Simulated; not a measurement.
# MgO (Periclase, Fm-3m): modes against biaxial strain in the (111) plane, part 2 of 3

Wanted: the shifts of the zone-centre modes of MgO (Periclase, Fm-3m) with strain.

DFT LDA, scalar-relativistic, plane waves, PAW; PAW set soft_1.

So far. Step 3 (Tight relaxation): The forces vanish by symmetry and the pressure is -0.010 GPa, within the tolerances set. The cell now holds 9.00 Å³/atom.

The database entry behind the starting cell differs from later determinations by our own check (about 0.1 % long), so it need not match the best structure at ambient conditions.

### Step 4. Modes at rest

The modes at rest are the reference of the series, and the response to a field gives the dielectric tensor and the Born charges.

The input, input.yaml:

```yaml
crystal:
  lattice:
    - [0.0, 2.0803230023, 2.0803230023]
    - [2.0803230023, 0.0, 2.0803230023]
    - [2.0803230023, 2.0803230023, 0.0]
  atoms:
    - { symbol: O, position: [0.5, 0.5, 0.5] }
    - { symbol: Mg, position: [0.0, 0.0, 0.0] }
kpoints:
  mp_grid: { grid: [12, 12, 12] }
hamiltonian:
  xc: lda
  pseudopotentials: { kind: paw, paw: { folder: soft_1 }, xc_functional: pbe }
scf:
  occupations: { method: fixed }
output:
  eigenvalues: true
phonons:
  method: dfpt
  dielectric: true
  rigid_motions: translations
```

Launch:

```sh
$ dft run input.yaml --threads 4 --pin off --max-ram 10240MiB --backend cpu --events-out ev --progress --plain --runs-dir out
```

Numbers of over 12 decimals in the logs are rounded to 6 here.

Output:

```text
[...]
Crystal: 2 atoms, lattice volume = 18.006 Å³
Basis set: ecut = 420 eV, 339 PW (Γ), exchange–correlation on 40×40×40 points (8 copies of the dense FFT grid, shifted against one another)
Bands: 12, of which v1, the nominal top of the filled ones, is band 8 counted from 1 (7 counted from 0)
Symmetry: 48 space group operations
k-points: 163 of 1728 (irreducible under 8 space group operations, time reversal used)
[...]
SCF iter   1: F=—  HF=-2460.106143 eV  |F-HF|=—  |Δ(HF+E_count)|=         —  Δρ=6.81e-2  dr2=4.35e-1  ethr=3.10e-3  ⟨swp⟩=4.5  Hψ=10487  notcnv=0  defer=200
[...]
SCF iter   8: F=-2460.062320 eV  HF=-2460.062320 eV  |F-HF|=2.27e-11  |Δ(HF+E_count)|=  3.53e-10  Δρ=4.63e-7  dr2=2.13e-11  ethr=1.00e-12  ⟨swp⟩=7.1  Hψ=10568  notcnv=0
SCF 1 converged in 8 iterations: F = -2460.062320 eV  dr2 = 2.13e-11
[...]
NSCF: frozen V_eff on 1 k-points
DFPT response loops at Γ: preconditioner auto → none (the input reference at scf.mixing.eps_inf says where Resta's filter doesn't serve); β = 0.50; Broyden in place of MSR1
SCF converged after 8 iterations
Free energy (F): -2460.062320 eV
[...]
Internal energy: -2460.062320 eV  (E = F + TS)
E sigma→0 (E₀):  -2460.062320 eV
Fermi energy:    8.145259 eV
[...]
--- Band table (eV; the first three rows and the last of 163) ---
  k-point 0: bands = [... 4 lower, -9.0479, 8.1453, 8.1453, 8.1453, 13.1742, 23.8869, 23.8869, 23.8869]
  k-point 1: bands = [... 4 lower, -8.9631, 7.6668, 8.0943, 8.0943, 13.6220, 22.9365, 24.0645, 24.0645]
  k-point 2: bands = [... 4 lower, -8.7228, 6.5945, 7.9581, 7.9581, 14.5718, 21.5822, 24.4898, 24.4898]
  k-point 162: bands = [... 4 lower, -7.2430, 5.0450, 5.0450, 6.2762, 19.8489, 19.8489, 20.4674, 23.8945]
--- Phonons (Γ-DFPT): 2 representative perturbations + reference, on 163 of 1728 k-points (Σ response iterations 6) ---
  k mesh reduced under 8 symmetry operations, with k and −k counted as one. Each operation leaves every solved perturbation unchanged. A smaller set is not considered because the run solves the response to a homogeneous field
  ASR residual: 2.349e-4 → 0.000e0 eV/Å²; symmetrization residual: 5.976e-7 eV/Å²
  ASR residual per site (eV/Å²): 2.35e-4 2.10e-4
  Γ frequencies (cm⁻¹): 0.00 0.00 0.00 407.06 407.06 407.06
  ε∞ (high-frequency dielectric tensor):
        3.183035     0.000000     0.000000
        0.000000     3.183035    -0.000000
        0.000000     0.000000     3.183035
  ε⁰ (static dielectric tensor: ions relaxed, cell fixed):
        9.804076    -0.000000     0.000000
       -0.000000     9.804076    -0.000000
        0.000000    -0.000000     9.804076
  ε⁰ − ε∞ (ionic part):
        6.621041    -0.000000     0.000000
       -0.000000     6.621041    -0.000000
        0.000000    -0.000000     6.621041
  softest optical mode at Γ: 407.06 cm⁻¹; the repairs (sum rule, projections) moved no ω² at Γ by more than (2.01 cm⁻¹)²
  Born effective charges Z* (e; rows j = field, columns β = displacement):
    site 0:
        -1.96809    0.00000   -0.00000
         0.00000   -1.96809   -0.00000
         0.00000    0.00000   -1.96809
    site 1:
         1.96809   -0.00000    0.00000
         0.00000    1.96809    0.00000
         0.00000   -0.00000    1.96809
  Z* charge neutrality: 1.164e-5 e pre-enforcement
  k-mesh period / interband length: 35.3 Å / 1.40 Å = 25.24 at k = (0.0000, 0.0000, 0.0000), direct gap 5.029 eV — 14 or more, which is no proof of convergence
  optical modes at Γ without the LO–TO term, one row a degenerate level:
      ω (cm⁻¹)  modes    IR ((D/Å)²/amu)
        407.06      3            27.7864
  optical modes at Γ + LO–TO along q̂ = [1.0000, 0.0000, 0.0000]:
      ω (cm⁻¹)  modes    IR ((D/Å)²/amu)
        407.06      2            18.5243
        714.40      1             9.2621
  optical modes at Γ + LO–TO along q̂ = [0.0000, 1.0000, 0.0000]:
      ω (cm⁻¹)  modes    IR ((D/Å)²/amu)
        407.06      2            18.5243
        714.40      1             9.2621
  optical modes at Γ + LO–TO along q̂ = [0.0000, 0.0000, 1.0000]:
      ω (cm⁻¹)  modes    IR ((D/Å)²/amu)
        407.06      2            18.5243
        714.40      1             9.2621
```

Run time: 3.4 s. Hardware: 4 threads of Arm Neoverse V2, shared host; peak memory 0.32 GiB; 12 s of CPU time.

Reading the cycles: dr2 is the Hartree energy of the density residual (eV), the measure of convergence; HF is the Harris–Foulkes estimate of the energy, which meets the free energy F at convergence.

This step gave:

```yaml
sum_rule_residual_before_enforcement: 2.35e-4 eV/Å²
miss_of_the_charge_sum_rule: 1.16e-5 e
point_group: m-3m
highest_optical_mode_at_the_zone_centre_no_lo_to_term: 407.1 cm⁻¹
lowest_optical_zone_centre_mode: 407.1 cm⁻¹
mean_high_frequency_dielectric_constant: 3.183
largest_born_charge_third_of_the_trace: -1.968 e
mean_static_dielectric_constant: 9.804
top_of_the_zone_centre_spectrum_with_the_field: 714.4 cm⁻¹
```

Without the LO-TO term. Patterns of degenerate modes are one choice out of their space. The modes at Γ (shares of kinetic energy by element, %):

```tsv
mode	frequency (cm⁻¹)	symmetry	O %	Mg %
1	0.0	acoustic	40	60
2	0.0	acoustic	40	60
3	0.0	acoustic	40	60
4	407.1	T1u	60	40
5	407.1	T1u	60	40
6	407.1	T1u	60	40
```

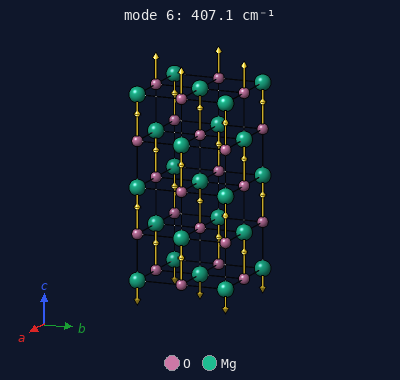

Displacement patterns of mode 6 at Γ; arrows are exaggerated. 1×1×2 conventional cells are drawn. Some periodic images of atoms are drawn too.

Optical modes at the zone centre, without and with the macroscopic field of the longitudinal modes; each column is sorted by frequency, so a row need not hold one and the same mode. Modes with and without the field, by row:

```tsv
rank among optical modes	no field (cm⁻¹)	q along (1, 0, 0) (cm⁻¹)
1	407.1	407.1
2	407.1	407.1
3	407.1	714.4
```

Born charge (rows field, columns displacement) (e), principal values of the symmetric part by kind of site:

```tsv
atom	atoms with these values	low	middle	high	mean
O1	1	-1.97	-1.97	-1.97	-1.97
Mg2	1	1.97	1.97	1.97	1.97
```

In full for Mg2:

```
1.97 0.00 0.00
0.00 1.97 0.00
0.00 0.00 1.97
```

High-frequency dielectric tensor:

```
3.18 0.00 0.00
0.00 3.18 0.00
0.00 0.00 3.18
```

Static dielectric tensor (ions relaxed, fixed cell):

```
9.80 0.00 0.00
0.00 9.80 0.00
0.00 0.00 9.80
```

Transverse modes. Lines of the infrared spectrum (strongest = 100):

```tsv
position (cm⁻¹)	label	relative intensity
407	T1u	100
```

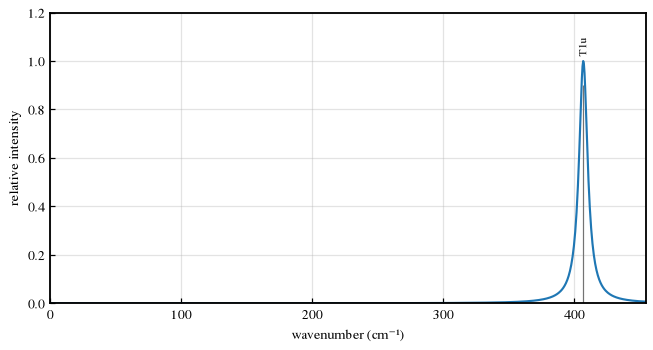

The infrared spectrum, broadened with Lorentzians of width 8 cm⁻¹; bars mark the lines.

Before it was imposed, the acoustic sum rule was missed by 2.3e-4 eV/Å² and the charge sum rule by 1.2e-5 e. Small misses are needed for a sound result but don't prove that mesh and cutoff are converged. The lowest optical mode is real, 407 cm⁻¹.

### Step 5. Relaxation of a member: biaxial strain of +4 % in the (111) plane

The cell takes a biaxial strain of +4 % in the (111) plane. The strained lengths are held, while the rest of the cell and the atoms relax.

input.yaml, the sections that differ from step 4:

```yaml
crystal:
  lattice:
    - [-0.0711874438, 2.0923484787, 2.0923484787]
    - [2.0923484787, -0.0711874438, 2.0923484787]
    - [2.0923484787, 2.0923484787, -0.0711874438]
  atoms:
    - { symbol: O, position: [0.5, 0.5, 0.5] }
    - { symbol: Mg, position: [0.0, 0.0, 0.0] }
  conventional_axes: [[-1, 1, 0], [0, -1, 1], [1, 1, 1]]
output:
  forces: true
  stress: true
  eigenvalues: true
relax:
  adjacent_minimum: "off"
  f_tol: 0.001
  max_steps: 60
  cell: { stress_tol: 0.01, fix: [a, b, gamma] }
# kpoints, hamiltonian, scf: as in step 4
# phonons: removed
```

Output:

```text
[...]
Crystal: 2 atoms, lattice volume = 19.255 Å³
Basis set: ecut = 420 eV, 367 PW (Γ)
Bands: 12, of which v1, the nominal top of the filled ones, is band 8 counted from 1 (7 counted from 0)
Symmetry: 12 space group operations
[...]
k-points: 189 of 1728
[...]
k-point 188: bands = [... 4 lower, -8.0383, 2.9996, 6.5192, 6.5192, 14.6168, 20.0380, 22.3657, 22.3657]
--- Relaxed structure (4 steps of the walk, 4 accepted, 2 SCFs on fresh bases) ---
[...]
cell:  # Å, volume = 19.1798 Å³
    - [-0.076536, 2.087000, 2.087000]
    - [2.087000, -0.076536, 2.087000]
    - [2.087000, 2.087000, -0.076536]
  atoms:
    - { symbol: O, position: [0.5, 0.5, 0.500000] }
    - { symbol: Mg, position: [0, 0, 0] }
[key lines of the parts left out:]
SCF converged after 5 iterations
Free energy (F): -2459.993560 eV
Fermi energy:    7.623837 eV
P = ⅓ Tr σ = -9.5049 GPa (-95.049 kbar)
```

The job ended after 3.6 s (4 threads; peak memory 0.26 GiB; 13 s of CPU time).

Relaxation path:

```tsv
step	energy less that of the first step (eV)	largest force component (eV/Å)	pressure (GPa)	volume (Å³)
1	0.0000	0.0000	-10.02	19.25
2	-0.0004	0.0000	-9.66	19.20
3	-0.0005	0.0000	-9.50	19.18
4*	-0.0003	0.0000	-9.52	19.18
5	-0.0003	0.0000	-9.50	19.18
6*	-0.0003	0.0000	-9.50	19.18
```

Relaxation steps marked * repeat the geometry before them on a plane-wave basis chosen anew for their cell, so energy and pressure can jump there.

The run keeps the 12 symmetry operations that it works with, so distortions that break them were not tested.

```tsv
conventional cell, symmetrised	before	after	change
a (Å)	3.060	3.060	-0.0 %
b (Å)	3.060	3.060	-0.0 %
c (Å)	7.125	7.097	-0.4 %
volume (Å³/atom)	9.63	9.59	-0.4 %
```

The relaxed structure:

```xyz
2
Lattice="-0.0765 2.0870 2.0870 2.0870 -0.0765 2.0870 2.0870 2.0870 -0.0765" Properties=species:S:1:pos:R:3 pbc="T T T"
O     2.0487    2.0487    2.0487
Mg    0.0000    0.0000    0.0000
```

Numbers from this step:

- pressure: -9.505 GPa
- gap on the k-mesh: 4.116 eV
- volume per atom: 9.590 Å³

The forces vanish by symmetry.

The cell shrank by 0.4 % in volume.

### Step 6. Modes of this member: biaxial strain of +4 % in the (111) plane

The zone-centre modes follow for biaxial strain of +4 % in the (111) plane, with the response to a field.

input.yaml, the sections that differ from step 5:

```yaml
crystal:
  lattice:
    - [-0.076536158, 2.0869997645, 2.0869997645]
    - [2.0869997645, -0.076536158, 2.0869997645]
    - [2.0869997645, 2.0869997645, -0.076536158]
  atoms:
    - { symbol: O, position: [0.5, 0.5, 0.5] }
    - { symbol: Mg, position: [0.0, 0.0, 0.0] }
output:
  eigenvalues: true
phonons:
  method: dfpt
  dielectric: true
  rigid_motions: translations
# kpoints, hamiltonian, scf: as in step 5
# relax: removed
```

Output:

```text
[...]
Crystal: 2 atoms, lattice volume = 19.180 Å³
Basis set: ecut = 420 eV, 367 PW (Γ), exchange–correlation on 40×40×40 points (8 copies of the dense FFT grid, shifted against one another)
Bands: 12, of which v1, the nominal top of the filled ones, is band 8 counted from 1 (7 counted from 0)
Symmetry: 12 space group operations
k-points: 476 of 1728 (irreducible under 2 space group operations, time reversal used)
[...]
SCF iter   1: F=—  HF=-2460.047794 eV  |F-HF|=—  |Δ(HF+E_count)|=         —  Δρ=6.87e-2  dr2=4.62e-1  ethr=3.10e-3  ⟨swp⟩=4.5  Hψ=30634  notcnv=0  defer=637
[...]
SCF iter   8: F=-2459.993562 eV  HF=-2459.993562 eV  |F-HF|=4.55e-13  |Δ(HF+E_count)|=  1.54e-10  Δρ=5.83e-8  dr2=4.41e-13  ethr=1.00e-12  ⟨swp⟩=7.0  Hψ=30319  notcnv=0
SCF 1 converged in 8 iterations: F = -2459.993562 eV  dr2 = 4.41e-13
[...]
SCF converged after 8 iterations
Free energy (F): -2459.993562 eV
[...]
Internal energy: -2459.993562 eV  (E = F + TS)
E sigma→0 (E₀):  -2459.993562 eV
Fermi energy:    7.623836 eV
[...]
--- Band table (eV; the first three rows and the last of 476) ---
  k-point 0: bands = [... 4 lower, -9.4922, 7.2500, 7.2500, 7.6238, 11.7403, 22.2532, 22.2532, 23.8970]
  k-point 1: bands = [... 4 lower, -9.4185, 6.8067, 7.2100, 7.5504, 12.1933, 21.5145, 22.4254, 23.9225]
  k-point 2: bands = [... 4 lower, -9.2103, 5.7880, 7.1022, 7.4186, 13.1501, 20.2937, 22.8582, 24.1774]
  k-point 475: bands = [... 4 lower, -8.0383, 2.9996, 6.5192, 6.5192, 14.6168, 20.0380, 22.3657, 22.3657]
[...]
ASR residual: 6.249e-5 → 0.000e0 eV/Å²; symmetrization residual: 7.489e-7 eV/Å²
  ASR residual per site (eV/Å²): 1.36e-5 6.25e-5
  Γ frequencies (cm⁻¹): 0.00 0.00 0.00 343.63 345.34 345.34
  ε∞ (high-frequency dielectric tensor):
        3.268862    -0.025270    -0.025270
       -0.025270     3.268862    -0.025270
       -0.025270    -0.025270     3.268862
  ε⁰ (static dielectric tensor: ions relaxed, cell fixed):
       12.194126    -0.123297    -0.123297
       -0.123297    12.194126    -0.123297
       -0.123297    -0.123297    12.194126
  ε⁰ − ε∞ (ionic part):
        8.925263    -0.098027    -0.098027
       -0.098027     8.925263    -0.098027
       -0.098027    -0.098027     8.925263
[...]
Born effective charges Z* (e; rows j = field, columns β = displacement):
    site 0:
        -1.99739    0.01427    0.01427
         0.01427   -1.99739    0.01427
         0.01427    0.01427   -1.99739
    site 1:
         1.99739   -0.01427   -0.01427
        -0.01427    1.99739   -0.01427
        -0.01427   -0.01427    1.99739
  Z* charge neutrality: 4.971e-6 e pre-enforcement
[...]
optical modes at Γ without the LO–TO term, one row a degenerate level:
      ω (cm⁻¹)  modes    IR ((D/Å)²/amu)
        343.63      1             9.2693
        345.34      2            19.3537
  optical modes at Γ + LO–TO along q̂ = [1.0000, 0.0000, 0.0000]:
      ω (cm⁻¹)  modes    IR ((D/Å)²/amu)
        344.18      1             9.4007
        345.34      1             9.6768
        665.92      1             9.5455
  optical modes at Γ + LO–TO along q̂ = [0.0000, 1.0000, 0.0000]:
      ω (cm⁻¹)  modes    IR ((D/Å)²/amu)
        344.18      1             9.4007
        345.34      1             9.6768
        665.92      1             9.5455
  optical modes at Γ + LO–TO along q̂ = [0.0000, 0.0000, 1.0000]:
      ω (cm⁻¹)  modes    IR ((D/Å)²/amu)
        344.18      1             9.4007
        345.34      1             9.6768
        665.92      1             9.5455
```

Run time: 8.6 s. Hardware: 4 threads; peak memory 0.51 GiB; 31 s of CPU time.

This step gave:

* sum-rule residual before enforcement: 6.25e-5 eV/Å²
* miss of the charge sum rule: 4.97e-6 e
* point group: -3m
* highest optical mode at the zone centre (no LO-TO term): 345.3 cm⁻¹
* lowest optical zone-centre mode: 343.6 cm⁻¹
* mean high-frequency dielectric constant: 3.269
* largest Born charge (third of the trace): -1.997 e
* mean static dielectric constant: 12.19
* top of the zone-centre spectrum with the field: 665.9 cm⁻¹

Without the LO-TO term. Patterns of degenerate modes are one choice out of their space. The modes at Γ (shares of kinetic energy by element, %):

```tsv
mode	frequency (cm⁻¹)	symmetry	O %	Mg %
1	0.0	acoustic	40	60
2	0.0	acoustic	40	60
3	0.0	acoustic	40	60
4	343.6	A2u	60	40
5	345.3	Eu	60	40
6	345.3	Eu	60	40
```

Transverse modes. Lines of the infrared spectrum (strongest = 100):

```tsv
position (cm⁻¹)	label	relative intensity
344	A2u	48
345	Eu	100
```

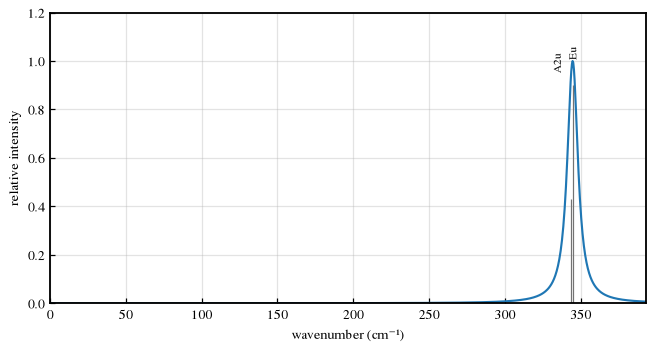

The infrared spectrum, broadened with Lorentzians of width 8 cm⁻¹; bars mark the lines.

Without the LO-TO term the lowest optical mode is real, 344 cm⁻¹, and the highest lies at 345.3 cm⁻¹.

For the highest optical mode at the zone centre (no LO-TO term), step 4 gave 407 cm⁻¹; this run, with strain 4 %, gives 345 cm⁻¹ (-15 %).

### Step 7. Relaxation of a member: biaxial strain of -4 % in the (111) plane

The cell takes a biaxial strain of -4 % in the (111) plane. The strained lengths are held, while the rest of the cell and the atoms relax.

input.yaml, the sections that differ from step 6:

```yaml
crystal:
  lattice:
    - [0.0709648773, 2.0680749596, 2.0680749596]
    - [2.0680749596, 0.0709648773, 2.0680749596]
    - [2.0680749596, 2.0680749596, 0.0709648773]
  atoms:
    - { symbol: O, position: [0.5, 0.5, 0.5] }
    - { symbol: Mg, position: [0.0, 0.0, 0.0] }
  conventional_axes: [[-1, 1, 0], [0, -1, 1], [1, 1, 1]]
output:
  forces: true
  stress: true
  eigenvalues: true
relax:
  adjacent_minimum: "off"
  f_tol: 0.001
  max_steps: 60
  cell: { stress_tol: 0.01, fix: [a, b, gamma] }
# kpoints, hamiltonian, scf: as in step 6
# phonons: removed
```

Output:

```text
[...]
Crystal: 2 atoms, lattice volume = 16.780 Å³
Basis set: ecut = 420 eV, 333 PW (Γ)
Bands: 12, of which v1, the nominal top of the filled ones, is band 8 counted from 1 (7 counted from 0)
Symmetry: 12 space group operations
[...]
k-points: 189 of 1728
[...]
k-point 188: bands = [... 4 lower, -6.9933, 3.6770, 8.5460, 8.5460, 17.9092, 21.9748, 26.9824, 26.9824]
--- Relaxed structure (4 steps of the walk, 4 accepted, 2 SCFs on fresh bases) ---
[...]
cell:  # Å, volume = 16.8422 Å³
    - [0.076175, 2.073285, 2.073285]
    - [2.073285, 0.076175, 2.073285]
    - [2.073285, 2.073285, 0.076175]
  atoms:
    - { symbol: O, position: [0.500000, 0.500000, 0.500000] }
    - { symbol: Mg, position: [0, 0, 0] }
[key lines of the parts left out:]
SCF converged after 5 iterations
Free energy (F): -2459.979496 eV
Fermi energy:    9.214844 eV
P = ⅓ Tr σ = 13.2248 GPa (132.248 kbar)
```

Elapsed: 3.4 s, on 4 threads; peak memory 0.25 GiB.

Step by step:

```tsv
step	energy less that of the first step (eV)	largest force component (eV/Å)	pressure (GPa)	volume (Å³)
1	0.0000	0.0000	14.06	16.78
2	-0.0001	0.0000	13.57	16.82
3	-0.0001	0.0000	13.22	16.84
4*	-0.0003	0.0000	13.24	16.84
5	-0.0003	0.0000	13.22	16.84
6*	-0.0003	0.0000	13.22	16.84
```

Relaxation steps marked * repeat the geometry before them on a plane-wave basis chosen anew for their cell, so energy and pressure can jump there.

Forces are held to the 12 operations that the run works with; a distortion that breaks them can't arise in this run.

```tsv
conventional cell, symmetrised	before	after	change
a (Å)	2.824	2.824	+0.0 %
b (Å)	2.824	2.824	+0.0 %
c (Å)	7.287	7.314	+0.4 %
volume (Å³/atom)	8.39	8.42	+0.4 %
```

Final coordinates:

```
O Mg
1.0
     0.07617    2.07329    2.07329
     2.07329    0.07617    2.07329
     2.07329    2.07329    0.07617
O Mg
1 1
Direct
  0.50000 0.50000 0.50000
  0.00000 0.00000 0.00000
```

Numbers from this step:

```yaml
pressure: 13.22 GPa
gap_on_the_k_mesh: 5.504 eV
volume_per_atom: 8.421 Å³
```

The forces vanish by symmetry.

(Continued in part 3 of 3.)

[Logs are printed without paths, hosts, clocks, repeated set-up lines and the standing remarks that a program may print on its own settings, such as how far it seeks lower states.]

[Hosts, paths, dates, database ids (printed as entryN), source tags and the programs' standing remarks are cut or masked in the printed files.]
